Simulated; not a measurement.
**Single-point calculation, with input and output: MoS2**

System: MoS2 (6 atoms in the cell).
Method: DFT, PBEsol, plane waves, PAW, no spin polarisation.

The structure derives from a Materials Project entry.

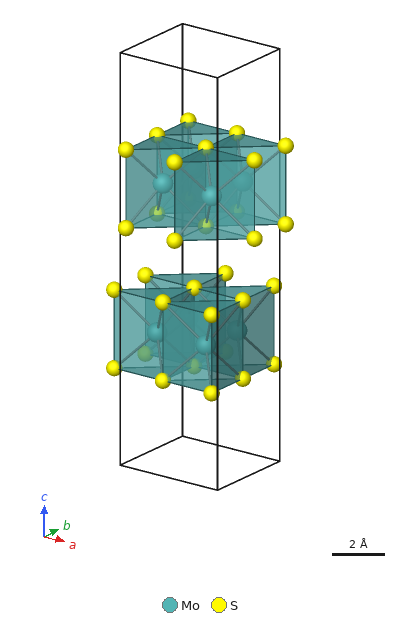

*The structure as given in the input (polyhedral view of the 2 × 2 repeat of the cell, with the vacuum cut short, seen slightly off an axis; polyhedra are completed across the faces of the cell). An atom can appear more than once, as a periodic image.*

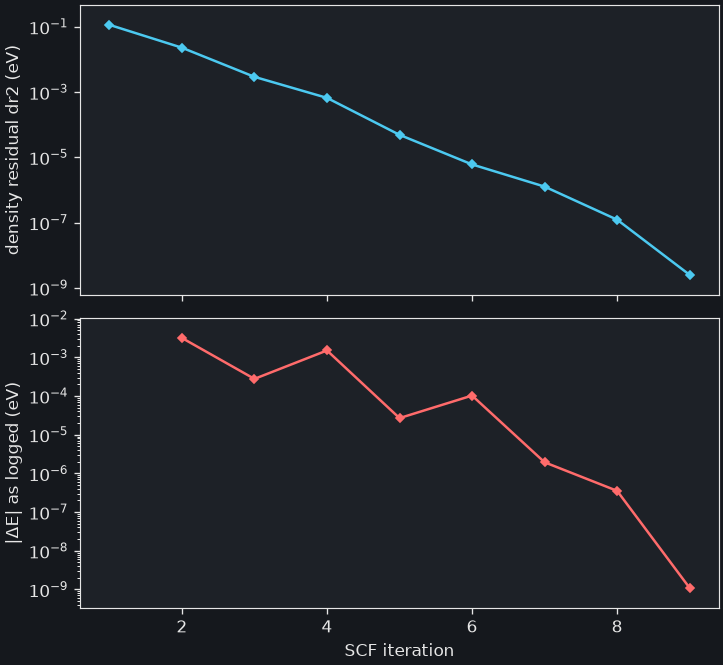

*Convergence of the self-consistent field: density residual dr2 and size of the energy change against the SCF iteration.*

The residual falls at every step.

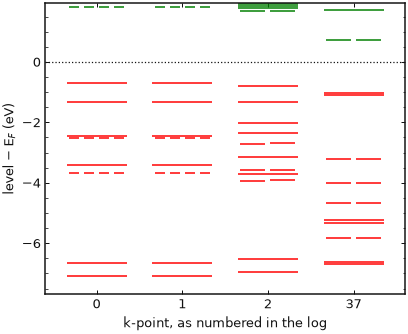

*Kohn–Sham levels near the Fermi level (dotted) at the few k-points that the log prints; levels within 0.02 eV of each other stand side by side.*

Among these points the highest filled and lowest empty levels are 1.43 eV apart; the gap on the full mesh, 1.38 eV, has an edge at a point that isn't printed.

These pictures come from the run below.

**The input**
```yaml
crystal:
  lattice:
    - [3.1409022007, 0.0, 0.0]
    - [-1.5704511003, 2.7201010966, 0.0]
    - [0.0, 0.0, 21.5684981881]
  atoms:
    - { symbol: Mo, position: [0.6666666667, 0.3333333333, 0.1457622712] }
    - { symbol: Mo, position: [0.3333333333, 0.6666666667, 0.8542377288] }
    - { symbol: S, position: [0.3333333333, 0.6666666667, 0.2180000601] }
    - { symbol: S, position: [0.6666666667, 0.3333333333, 0.9265416558] }
    - { symbol: S, position: [0.3333333333, 0.6666666667, 0.0734583442] }
    - { symbol: S, position: [0.6666666667, 0.3333333333, 0.7819999399] }
basis:
  ecutwfc: 420
  xc_grid: 4
kpoints:
  mp_grid: { grid: [12, 12, 2] }
hamiltonian:
  xc: pbesol
scf:
  occupations: { method: gaussian, width: 0.02 }
  mixing: { preconditioner: resta }
output:
  forces: true
  eigenvalues: true
  stress: true
```

Launch command:
```bash
dft run input.yaml --threads 2 --pin off --max-ram 5120MiB --backend cpu --events-out ev --progress --plain --runs-dir out
```

**Log**
```
Engine: dft, x86_64-unknown-linux-gnu
Pseudopotentials: kind: paw
Pseudopotential: Mo, paw, valence charge 14, recommended cutoff 420 eV (normal), Mo.paw
Pseudopotential: S, paw, valence charge 6, recommended cutoff 420 eV (normal), S.paw
Functional definition: PBEsol
  exchange = pbesol_x
  correlation = pbesol_c
Crystal: 6 atoms, lattice volume = 184.272 Å³
Basis set: ecut = 420 eV, 3589 PW (Γ), exchange–correlation on 96×96×600 points (64 copies of the dense FFT grid, shifted against one another)
Bands: 32, of which v1, the nominal top of the filled ones, is band 26 counted from 1 (25 counted from 0)
Symmetry: 12 space group operations
Space group: P-3m1 (ITA 164), of the structure as read, at distance tolerance 5.7e-5 Å
k-points: 38 of 288
Non-local potential: Mo, projectors of the file, l = 0: 3, l = 1: 2, l = 2: 2, l = 3: 1
Non-local potential: S, projectors of the file, l = 0: 2, l = 1: 2, l = 2: 2
PAW form: soft (Blöchl's): semilocal exchange-correlation on the pseudo side does not see the compensation charge
PAW frozen core: Mo, regenerated for the run's functional, and the local potential with it (the file was generated under x = pbe(κ = 0.804, μ = 0.2195149727645171), c = pbe(β = 0.06672455060314922))
PAW frozen core: S, regenerated for the run's functional, and the local potential with it (the file was generated under x = pbe(κ = 0.804, μ = 0.2195149727645171), c = pbe(β = 0.06672455060314922))
PAW one-centre angular grid: Mo, 590 points (default); XC on 64 Gauss nodes
PAW one-centre angular grid: S, 110 points (default); XC on 64 Gauss nodes
Initial density: superposition of atomic densities (neutral atoms: chi_scale 0, normalization atom), corrected by the library's trained network
Initial wavefunctions: pseudopotential atomic-orbital guess
Functional: x = pbesol(κ = 0.804, μ = 0.12345679012345678), c = pbesol(β = 0.046)
SCF iter   1: F=—  HF=-13340.314874 eV  |F-HF|=—  |Δ(HF+E_count)|=         —  Δρ=5.64e-3  dr2=1.15e-1  ethr=1.77e-3  ⟨swp⟩=9.8  Hψ=6740  notcnv=0
preconditioner: resta → Resta (q_TF=auto, 2.210 Å⁻¹)  ε∞=5.4, the Penn estimate 5.406693144842949  [insulator: Δε(μ)=1.359 eV  Ē_g=7.818 eV  σ=0.020 eV  W_gap=1.00  ℏωp=16.4 eV  vacuum switching on, ρ_ref=4.4e-3 e/Å³]
SCF iter   2: F=—  HF=-13340.311698 eV  |F-HF|=—  |Δ(HF+E_count)|=   3.18e-3  Δρ=3.15e-3  dr2=2.29e-2  ethr=2.22e-4  ⟨swp⟩=3.0  Hψ=2078  notcnv=0  defer=54
SCF iter   3: F=—  HF=-13340.311419 eV  |F-HF|=—  |Δ(HF+E_count)|=   2.78e-4  Δρ=1.76e-3  dr2=2.93e-3  ethr=4.41e-5  ⟨swp⟩=2.3  Hψ=1783  notcnv=0  defer=54
SCF iter   4: F=—  HF=-13340.312934 eV  |F-HF|=—  |Δ(HF+E_count)|=   1.51e-3  Δρ=4.47e-4  dr2=6.64e-4  ethr=5.63e-6  ⟨swp⟩=2.1  Hψ=1946  notcnv=0  defer=54
SCF iter   5: F=—  HF=-13340.312961 eV  |F-HF|=—  |Δ(HF+E_count)|=   2.69e-5  Δρ=1.41e-4  dr2=4.90e-5  ethr=1.28e-6  ⟨swp⟩=2.5  Hψ=1851  notcnv=0  defer=54
SCF iter   6: F=—  HF=-13340.312858 eV  |F-HF|=—  |Δ(HF+E_count)|=   1.03e-4  Δρ=3.67e-5  dr2=6.07e-6  ethr=9.42e-8  ⟨swp⟩=2.5  Hψ=2103  notcnv=0  defer=54
SCF iter   7: F=—  HF=-13340.312860 eV  |F-HF|=—  |Δ(HF+E_count)|=   1.94e-6  Δρ=1.31e-5  dr2=1.27e-6  ethr=1.17e-8  ⟨swp⟩=2.3  Hψ=1836  notcnv=0  defer=54
SCF iter   8: F=—  HF=-13340.312860 eV  |F-HF|=—  |Δ(HF+E_count)|=   3.54e-7  Δρ=5.40e-6  dr2=1.23e-7  ethr=2.44e-9  ⟨swp⟩=2.0  Hψ=1692  notcnv=0  defer=54
SCF iter   9: F=-13340.312860 eV  HF=-13340.312860 eV  |F-HF|=2.69e-10  |Δ(HF+E_count)|=   1.09e-9  Δρ=7.86e-7  dr2=2.51e-9  ethr=1.92e-10  ⟨swp⟩=10.7  Hψ=5499  notcnv=0
SCF 1 converged in 9 iterations: F = -13340.312860 eV  dr2 = 2.51e-9
  greatest PAW one-centre occupation: 0.999 electrons in one spin orbital (limit 2), on the Mo atom at site 1 (counted from 0), in its partial waves of l = 0
SCF converged after 9 iterations
Free energy (F): -13340.312860 eV
Harris-Foulkes:  -13340.312860 eV  (|F-HF|=2.69e-10)
Internal energy: -13340.312860 eV  (E = F + TS)
E sigma→0 (E₀):  -13340.312860 eV
Fermi energy:    4.449797 eV
--- Per-component energies (eV) ---
  E_band       = -667.371783
  E_kinetic    = 1313.308855
  E_local      = -25802.360538  (includes V_loc(G=0)·N_el)
  E_nonlocal   = 402.829788
  E_hartree    = 12268.827043
  E_xc         = -751.509234
  E_vxc        = -809.315517  (∫ρ·V_xc dr)
  E_paw        = -8623.835946  (= ΣΔE_a)
  E_vpaw       = -309.480873  (= ΣTr[D̂ρ^β])
  E_aug_tail   = 0.000062  (compensation charges beyond the density's cutoff)
  E_ewald      = 7851.760714
  E_core_change = 0.666396  (= ΣΔE_core)
  E_smearing   = -0.000000  (= −TS)
  E_closure    = 0.000000  (closes the sum)
  Σ components = -13340.312860   (vs F -13340.312860, Δ=0.00e0)
--- Forces (eV/Å), atoms counted from 1 ---
  atom   1  Mo    -0.00000000    -0.00000000     0.00001207
  atom   2  Mo     0.00000000     0.00000000    -0.00001207
  atom   3  S     -0.00000000     0.00000000    -0.00053260
  atom   4  S      0.00000000     0.00000000    -0.00014515
  atom   5  S     -0.00000000    -0.00000000     0.00014515
  atom   6  S      0.00000000    -0.00000000     0.00053260
  max |Σ_I F_I| component: 4.63e-18 eV/Å
--- Stress (GPa, compression-positive) ---
        0.001912      -0.000000      -0.000000
        0.000000       0.001912       0.000000
       -0.000000      -0.000000      -0.003750
  P = ⅓ Tr σ = 0.0000 GPa (0.000 kbar)
--- Band table (eV; the first three rows and the last of 38) ---
  k-point 0: bands = ["-57.3172", "-57.3172", "-31.5243", "-31.5243", "-31.2588", "-31.2588", "-31.2588", "-31.2588", "-10.9049", "-10.7993", "-9.5718", "-9.3976", "-2.6361", "-2.1944", "0.7646", "0.7646", "0.7689", "0.7689", "1.0335", "1.9169", "1.9169", "1.9329", "1.9329", "2.0068", "3.1285", "3.7593", "6.2683", "6.2683", "6.2802", "6.2802", "6.5199", "6.5199"]
  k-point 1: bands = ["-57.3172", "-57.3172", "-31.5243", "-31.5243", "-31.2588", "-31.2588", "-31.2588", "-31.2588", "-10.9049", "-10.7993", "-9.5718", "-9.3976", "-2.6361", "-2.1944", "0.7646", "0.7646", "0.7689", "0.7689", "1.0335", "1.9169", "1.9169", "1.9329", "1.9329", "2.0068", "3.1286", "3.7593", "6.2683", "6.2683", "6.2802", "6.2802", "6.5199", "6.5199"]
  k-point 2: bands = ["-57.3142", "-57.3142", "-31.5184", "-31.5184", "-31.2887", "-31.2887", "-31.2656", "-31.2655", "-10.7950", "-10.6899", "-9.5241", "-9.3553", "-2.5135", "-2.0729", "0.5228", "0.5299", "0.7354", "0.8783", "0.8846", "1.2951", "1.7431", "1.7609", "2.0830", "2.4378", "3.1145", "3.6443", "6.1275", "6.1426", "6.2393", "6.2965", "6.3754", "6.4511"]
  k-point 37: bands = ["-57.2662", "-57.2662", "-31.5849", "-31.5849", "-31.5349", "-31.5349", "-31.4243", "-31.4243", "-8.5292", "-8.5292", "-8.5045", "-8.5045", "-2.2435", "-2.1799", "-1.3630", "-1.3630", "-0.8713", "-0.7679", "-0.2191", "-0.2191", "0.4278", "0.4278", "1.2291", "1.2291", "3.3420", "3.4150", "5.1900", "5.1900", "6.1821", "6.6441", "7.0681", "7.0681"]
```

**Summary**

- outcome: converged
- space group (tolerance 0.01 Å): P-3m1 (164)
- electrons treated: 52
- free energy: −13340.3129 eV
- Fermi energy: 4.450 eV
- gap on the k-point mesh: 1.38 eV
- pressure: 0.00 GPa
- largest force (length of the vector): 0.001 eV/Å
- hardware: 2 threads of AMD EPYC (Zen 3), 32 GiB of memory available, shared host
- wall time: 6.3 s (CPU time 12 s)
- peak memory: 0.76 GiB

**Remarks**

Settings chosen away from the usual ones: scf.mixing.preconditioner set to resta; basis.xc_grid set to 4.
